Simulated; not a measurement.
# Structure of GaP

GaP in the hexagonal space group P6₃mc, with a = 3.799 Å and c = 6.265 Å. This is the relaxed structure, by LDA.

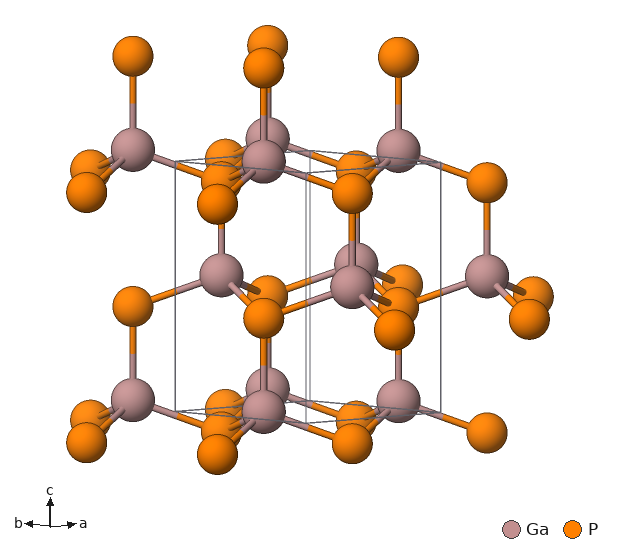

Thin lines mark the conventional cell. Atoms beyond the cell are drawn where they complete the neighbours of those inside.

## Read from the plot

1. How many P atoms surround each Ga, and how are they arranged?
2. And seen from P: to which atoms is it bound?
3. Which formula do these two numbers give?

## Answers

1. Four P, at the corners of a tetrahedron, 2.33–2.34 Å away.
2. To four Ga.
3. Each Ga has 4 bonds to P and each P has 4 to Ga, so there is 4/4 = 1 P for each Ga: GaP.

The run (cell relaxation, LDA, GaP, 4 atoms, k-mesh 9×9×4, cutoff 420 eV) took 20 s on 4 threads of Intel Xeon at 2.50GHz (Skylake/Cascade Lake), shared host.
